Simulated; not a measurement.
# C2H9AlOSi: a spread of methods and bases, part 2 of 2

Gaussian basis; the settings change from run to run. Earlier steps stand in the parts before.

## (6) BLYP/def2-SVP

This run has D4 dispersion.

in.yaml

```yaml
crystal:
  periodic: [false, false, false]
  atoms:
    - {symbol: C, position_ang: [-1.459855, 0.416827, 0.289073]}
    - {symbol: C, position_ang: [0.051604, 0.345200, 0.081340]}
    - {symbol: O, position_ang: [0.735102, 1.350073, 0.857562]}
    - {symbol: Al, position_ang: [0.582488, 0.637685, -1.805091]}
    - {symbol: Si, position_ang: [0.735773, -1.342123, 0.597786]}
    - {symbol: H, position_ang: [-1.844792, 1.417049, 0.065626]}
    - {symbol: H, position_ang: [-1.986448, -0.299955, -0.347782]}
    - {symbol: H, position_ang: [-1.737353, 0.192087, 1.328377]}
    - {symbol: H, position_ang: [0.549676, 1.197477, 1.791723]}
    - {symbol: H, position_ang: [-0.038589, -0.350063, -2.885572]}
    - {symbol: H, position_ang: [1.592560, 1.785751, -2.213492]}
    - {symbol: H, position_ang: [0.698854, -1.425169, 2.088642]}
    - {symbol: H, position_ang: [2.153538, -1.481850, 0.156114]}
    - {symbol: H, position_ang: [-0.045657, -2.472288, 0.024696]}
basis:
  gaussian: {orbitals: def2-SVP}
hamiltonian: {xc: {name: BLYP}, dispersion: d4}
output: {forces: true}
```

Launch:

```
dft run in.yaml --threads 4 --pin off --events-out ev --progress --plain --max-ram 10444MiB
```

Output:

```text
Functional definition: BLYP
  name "BLYP"
  cite "Becke, Phys. Rev. A 38, 3098 (1988) doi:10.1103/PhysRevA.38.3098"
  cite "Lee, Yang & Parr, Phys. Rev. B 37, 785 (1988) doi:10.1103/PhysRevB.37.785"
  parameter beta = 0.0042
  parameter a = 0.04918
  parameter b = 0.132
  parameter c = 0.2533
  parameter d = 0.349
  exchange = b88_x(beta = beta)
  correlation = lyp_c(a = a, b = b, c = c, d = d)
1370 factors; their error is unknown
mean field evaluation 1: about -18719.5533 eV, gradient 6.9e1 eV
mean field evaluation 2: about -18642.9550 eV, gradient 1.6e2 eV
mean field evaluation 4: about -18730.8076 eV, gradient 1.2e1 eV
mean field evaluation 8: about -18731.2199 eV, gradient 1.1e-1 eV
mean field evaluation 16: about -18731.1408 eV, gradient 1.5e-3 eV
mean field -18731.14084033 eV, -688.3567294589 hartree, gradient 9.7e-6 eV, S^2 0.000000; 0 other end points of the search recorded, 0 dependent functions left out
the calculation of the forces begins
reference -18731.14124276 eV, -688.3567442480 hartree; 28, 28 occupied and 95, 95 virtual orbitals, 1370 factors
Total energy: -18731.85594788 eV, -688.3830091766 hartree
Atom 0 at    -1.459855     0.416827     0.289073 Å, force     0.020137    -0.021737    -0.080067 eV/Å
Atom 1 at     0.051604     0.345200     0.081340 Å, force    -0.026920    -0.103081    -0.226390 eV/Å
Atom 2 at     0.735102     1.350073     0.857562 Å, force     0.533955     0.601705    -0.463555 eV/Å
Atom 3 at     0.582488     0.637685    -1.805091 Å, force     0.032947     0.052855    -0.139547 eV/Å
Atom 4 at     0.735773    -1.342123     0.597786 Å, force     0.103443    -0.227209     0.031813 eV/Å
Atom 5 at    -1.844792     1.417049     0.065626 Å, force    -0.209987     0.494426    -0.087571 eV/Å
Atom 6 at    -1.986448    -0.299955    -0.347782 Å, force    -0.304850    -0.343879    -0.286693 eV/Å
Atom 7 at    -1.737353     0.192087     1.328377 Å, force    -0.154144    -0.095705     0.503317 eV/Å
Atom 8 at     0.549676     1.197477     1.791723 Å, force    -0.160282    -0.127110     0.763689 eV/Å
Atom 9 at    -0.038589    -0.350063    -2.885572 Å, force    -0.029119    -0.054669    -0.084429 eV/Å
Atom 10 at     1.592560     1.785751    -2.213492 Å, force     0.082199     0.080472    -0.036090 eV/Å
Atom 11 at     0.698854    -1.425169     2.088642 Å, force    -0.004036    -0.015603     0.234213 eV/Å
Atom 12 at     2.153538    -1.481850     0.156114 Å, force     0.227541    -0.025416    -0.048959 eV/Å
Atom 13 at    -0.045657    -2.472288     0.024696 Å, force    -0.110882    -0.215049    -0.079731 eV/Å
Dipole moment:    -0.248742    -0.038161     0.188712 e Å
```

It took 1.2 s on 4 threads of Arm Neoverse V2, shared host; peak memory 0.68 GiB.

Largest force 0.928 eV/Å, dipole 1.51 D.

## (7) wB97M-V/cc-pVDZ

Options: a point charge of -1.00 e beside it, high accuracy.

Changes to in.yaml since step 6:

```diff
@@ -18,4 +18,4 @@
 basis:
-  gaussian: {orbitals: def2-SVP}
-hamiltonian: {xc: {name: BLYP}, dispersion: d4}
-output: {forces: true}
+  gaussian: {orbitals: cc-pVDZ, point_charges: [{charge: -1.00, position_ang: [7.133, 0.663, -0.699]}]}
+hamiltonian: {xc: {name: wB97M-V}}
+accuracy: high
```

Same command.

Output:

```text
Functional definition: wB97M-V
  name "wB97M-V"
  cite "Mardirossian & Head-Gordon, J. Chem. Phys. 144, 214110 (2016) doi:10.1063/1.4952647"
  cite "Becke, J. Chem. Phys. 107, 8554 (1997) doi:10.1063/1.475007"
  cite "Vydrov & Van Voorhis, J. Chem. Phys. 133, 244103 (2010) doi:10.1063/1.3521275"
  # Of w^i u^j: cxij and so on, Table III.
  parameter omega = 0.3/bohr
  parameter cx = 0.15
  parameter cx01 = 1.007
  parameter cx10 = 0.259
  parameter css00 = 0.443
  parameter css04 = -1.437
  parameter css10 = -4.535
  parameter css20 = -3.390
  parameter css43 = 4.278
  parameter cos00 = 1.000
  parameter cos10 = 1.358
  parameter cos20 = 2.924
  parameter cos21 = -8.812
  parameter cos60 = -1.390
  parameter cos61 = 9.142
  parameter b = 6.0
  parameter c = 0.01
  gx(w, u) = 1 - cx + cx01*u + cx10*w
  gss(w, u) = css00 + css04*u^4 + css10*w + css20*w^2 + css43*w^4*u^3
  gos(w, u) = cos00 + cos10*w + (cos20 + cos21*u)*w^2 + (cos60 + cos61*u)*w^6
  exchange = spin_sum(e_x_unif_sr(omega)*gx(b97_w, b97_u_x)) + cx*exact_x_sr(omega) + exact_x_lr(omega)
  correlation = spin_sum(e_c_pw_mod_same_spin*gss(b97_w, b97_u_same))
      + integral(e_c_pw_mod_opposite_spin*gos(b97_w_opposite, b97_u_opposite)) + vv10(b, c)
3020 factors; integrals over basis functions are off by at most 3.9e-9 eV
539 factors; integrals over basis functions are off by at most 2.2e-9 eV
mean field evaluation 1: about -18733.8187 eV, gradient 4.1e1 eV
mean field evaluation 2: about -18734.8760 eV, gradient 3.8e1 eV
mean field evaluation 4: about -18737.6767 eV, gradient 1.9e0 eV
mean field evaluation 8: about -18737.8368 eV, gradient 1.3e-1 eV
mean field evaluation 16: about -18737.8369 eV, gradient 6.5e-5 eV
mean field -18737.83689574 eV, -688.6028049565 hartree, gradient 6.0e-8 eV, S^2 0.000000; 0 other end points of the search recorded, 0 dependent functions left out
reference -18737.83690182 eV, -688.6028051800 hartree; 28, 28 occupied and 95, 95 virtual orbitals, 3020 factors
Total energy: -18737.83690182 eV, -688.6028051800 hartree
```

Run time: 41 s. Hardware: 4 threads of Arm Neoverse V2, shared host; peak memory 1.1 GiB.

## (8) PBEsol/aug-cc-pVTZ

Changes to in.yaml since step 7:

```diff
@@ -18,4 +18,3 @@
 basis:
-  gaussian: {orbitals: cc-pVDZ, point_charges: [{charge: -1.00, position_ang: [7.133, 0.663, -0.699]}]}
-hamiltonian: {xc: {name: wB97M-V}}
-accuracy: high
+  gaussian: {orbitals: aug-cc-pVTZ}
+hamiltonian: {xc: {name: PBEsol}}
```

Same command.

Output:

```text
Functional definition: PBEsol
  name "PBEsol"
  cite "Perdew et al., Phys. Rev. Lett. 100, 136406 (2008) doi:10.1103/PhysRevLett.100.136406"
  cite "Perdew, Burke & Ernzerhof, Phys. Rev. Lett. 77, 3865 (1996) doi:10.1103/PhysRevLett.77.3865"
  parent pbesol
  exchange = pbesol_x
  correlation = pbesol_c
1875 factors; their error is unknown
mean field evaluation 1: about -18669.7775 eV, gradient 8.2e1 eV
mean field evaluation 2: about -18561.3462 eV, gradient 2.0e2 eV
mean field evaluation 4: about -18684.4023 eV, gradient 2.3e1 eV
mean field evaluation 8: about -18685.4349 eV, gradient 2.1e-1 eV
mean field evaluation 16: about -18685.3981 eV, gradient 2.2e-4 eV
mean field -18685.39808652 eV, -686.6757142620 hartree, gradient 6.7e-5 eV, S^2 0.000000; 0 other end points of the search recorded, 0 dependent functions left out
reference -18685.39817724 eV, -686.6757175958 hartree; 28, 28 occupied and 417, 417 virtual orbitals, 1875 factors
Total energy: -18685.39817724 eV, -686.6757175958 hartree
```

It took 6 s on 4 threads of Arm Neoverse V2, shared host; peak memory 1 GiB.

## (9) revPBE/aug-cc-pVTZ

This run has unrestricted orbitals, a grid of angular degree 47.

Changes to in.yaml since step 8:

```diff
@@ -18,3 +18,4 @@
 basis:
-  gaussian: {orbitals: aug-cc-pVTZ}
-hamiltonian: {xc: {name: PBEsol}}
+  gaussian: {orbitals: aug-cc-pVTZ, final_grid: {core_spheres: 20, valence_spheres: 16, degree: 47}}
+magnetization: {spin_polarized: true, initial_magnetization: 0}
+hamiltonian: {xc: {name: revPBE}}
```

Launched as before.

Output:

```text
Functional definition: revPBE
  name "revPBE"
  cite "Zhang & Yang, Phys. Rev. Lett. 80, 890 (1998) doi:10.1103/PhysRevLett.80.890"
  cite "Perdew, Burke & Ernzerhof, Phys. Rev. Lett. 77, 3865 (1996) doi:10.1103/PhysRevLett.77.3865"
  parameter kappa = 1.245
  parameter beta = 0.06672455060314922
  exchange = pbe_x(kappa = kappa, mu = beta*pi^2/3)
  correlation = pbe_c(beta = beta)
1875 factors; their error is unknown
mean field evaluation 1: about -18723.7395 eV, gradient 5.7e1 eV
mean field evaluation 2: about -18615.6950 eV, gradient 1.4e2 eV
mean field evaluation 4: about -18737.9645 eV, gradient 1.6e1 eV
mean field evaluation 8: about -18738.9340 eV, gradient 1.4e-1 eV
mean field evaluation 16: about -18738.8963 eV, gradient 4.8e-3 eV
mean field -18738.89629606 eV, -688.6417372001 hartree, gradient 4.2e-5 eV, S^2 0.000000; 0 other end points of the search recorded, 0 dependent functions left out
reference -18738.89640670 eV, -688.6417412660 hartree; 28, 28 occupied and 417, 417 virtual orbitals, 1875 factors
Total energy: -18738.89640670 eV, -688.6417412660 hartree
```

Wall time 18 s (4 threads of Arm Neoverse V2, shared host); peak memory 1.3 GiB.

⟨S²⟩ 0.000.

## (10) r2SCANh/cc-pVTZ-DK

Set apart from the defaults: relativity set to none, the search for lower states set to full.

Changes to in.yaml since step 9:

```diff
@@ -18,4 +18,5 @@
 basis:
-  gaussian: {orbitals: aug-cc-pVTZ, final_grid: {core_spheres: 20, valence_spheres: 16, degree: 47}}
-magnetization: {spin_polarized: true, initial_magnetization: 0}
-hamiltonian: {xc: {name: revPBE}}
+  gaussian: {orbitals: cc-pVTZ-DK}
+hamiltonian: {xc: {name: r2SCANh}, pseudopotentials: {relativity: none}}
+scf: {lower_state_search: full}
+output: {forces: true}
```

Same command.

Output:

```text
Functional definition: r2SCANh
  name "r2SCANh"
  cite "Bursch, Neugebauer, Ehlert & Grimme, J. Chem. Phys. 156, 134105 (2022) doi:10.1063/5.0086040"
  cite "Furness, Kaplan, Ning, Perdew & Sun, J. Phys. Chem. Lett. 11, 8208 (2020) doi:10.1021/acs.jpclett.0c02405"
  cite "Furness, Kaplan, Ning, Perdew & Sun, J. Phys. Chem. Lett. 11, 9248 (2020) doi:10.1021/acs.jpclett.0c03077"
  parent r2scan
  parameter a = 0.1
  parameter k0 = 0.174
  parameter k1 = 0.065
  parameter a1 = 4.9479
  exchange = (1 - a)*r2scan_x(k0 = k0, k1 = k1, a1 = a1) + a*exact_x
  correlation = r2scan_c
1576 factors; their error is unknown
mean field evaluation 1: about -18724.5401 eV, gradient 6.3e1 eV
mean field evaluation 2: about -18704.3841 eV, gradient 1.1e2 eV
mean field evaluation 4: about -18732.8962 eV, gradient 8.3e0 eV
mean field evaluation 8: about -18733.0347 eV, gradient 2.6e-1 eV
mean field evaluation 16: about -18733.0327 eV, gradient 3.1e-4 eV
mean field -18733.03270581 eV, -688.4262542328 hartree, gradient 4.7e-5 eV, S^2 0.000000; 0 other end points of the search recorded, 0 dependent functions left out
the calculation of the forces begins
reference -18733.03272105 eV, -688.4262547928 hartree; 28, 28 occupied and 256, 256 virtual orbitals, 1576 factors
WARN: the results are in doubt because the basis set is contracted for relativity, which is off
Total energy: -18733.03272105 eV, -688.4262547928 hartree
Atom 0 at    -1.459855     0.416827     0.289073 Å, force    -0.144853     0.008934     0.024104 eV/Å
Atom 1 at     0.051604     0.345200     0.081340 Å, force    -0.063762    -0.099557    -0.169745 eV/Å
Atom 2 at     0.735102     1.350073     0.857562 Å, force     0.094772     0.157766     0.176245 eV/Å
Atom 3 at     0.582488     0.637685    -1.805091 Å, force     0.010318     0.007727    -0.017943 eV/Å
Atom 4 at     0.735773    -1.342123     0.597786 Å, force     0.024124    -0.072784     0.021002 eV/Å
Atom 5 at    -1.844792     1.417049     0.065626 Å, force     0.025928    -0.065537     0.018564 eV/Å
Atom 6 at    -1.986448    -0.299955    -0.347782 Å, force     0.033680     0.050655     0.047717 eV/Å
Atom 7 at    -1.737353     0.192087     1.328377 Å, force     0.015324     0.017207    -0.058990 eV/Å
Atom 8 at     0.549676     1.197477     1.791723 Å, force     0.001527    -0.005460    -0.057665 eV/Å
Atom 9 at    -0.038589    -0.350063    -2.885572 Å, force     0.004060     0.006459     0.006628 eV/Å
Atom 10 at     1.592560     1.785751    -2.213492 Å, force    -0.005575    -0.009986     0.005987 eV/Å
Atom 11 at     0.698854    -1.425169     2.088642 Å, force     0.003072     0.002932    -0.013811 eV/Å
Atom 12 at     2.153538    -1.481850     0.156114 Å, force    -0.009560     0.000261     0.008064 eV/Å
Atom 13 at    -0.045657    -2.472288     0.024696 Å, force     0.010946     0.001382     0.009844 eV/Å
Dipole moment:    -0.264688    -0.057059     0.175312 e Å
In doubt: the basis set is contracted for relativity, which is off
```

It took 7.5 s on 4 threads of Arm Neoverse V2, shared host; peak memory 0.99 GiB.

Largest force 0.255 eV/Å, dipole 1.55 D. The log holds a warning on this run.

## (11) The runs in one table

```csv
level,charge,multiplicity,geometry,functions,energy (eV),time
r2SCAN0/6-31G*,0,1,relaxed,101,-18735.451,2 s
SPW92/def2-TZVP,0,1,"shaken, point charge",221,-18640.195,1.1 s
wB97X/def2-TZVPP,0,1,relaxed,303,-18742.199,11 s
B97M-V/def2-SVP,0,1,"relaxed, point charge",123,-18729.053,2.7 s
BLYP/def2-SVP,0,1,relaxed,123,-18731.856,1.2 s
wB97M-V/cc-pVDZ,0,1,"relaxed, point charge",123,-18737.837,41 s
PBEsol/aug-cc-pVTZ,0,1,relaxed,445,-18685.398,6 s
revPBE/aug-cc-pVTZ,0,1,relaxed,445,-18738.896,18 s
r2SCANh/cc-pVTZ-DK,0,1,relaxed,284,-18733.033,7.5 s
```

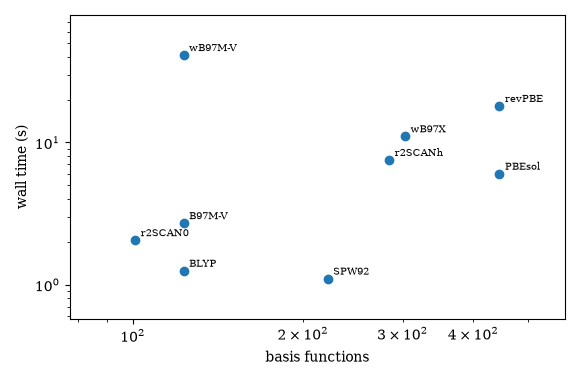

Wall time against the number of basis functions (shared host).

## (12) Outcome

This closing draws on all 2 parts.

| quantity | value |
| --- | --- |
| runs | 9 |
| quickest | SPW92/def2-TZVP, 1.1 s |
| slowest | wB97M-V/cc-pVDZ, 41 s |
| spread of total energies, same state and geometry | 56.8 eV |
| dipole, same state and geometry | 1.51 to 1.59 D |

Run time spans a factor of 37, from SPW92/def2-TZVP to wB97M-V/cc-pVDZ. The jobs differ in tasks and options as well as level. Total energies at one charge and spin differ by 57 eV between levels, so only differences within one level mean anything. At the PBE0-D4/def2-TZVP geometry and in the same state, runs without warnings or point charges leave forces up to 0.93 eV/Å (BLYP/def2-SVP).
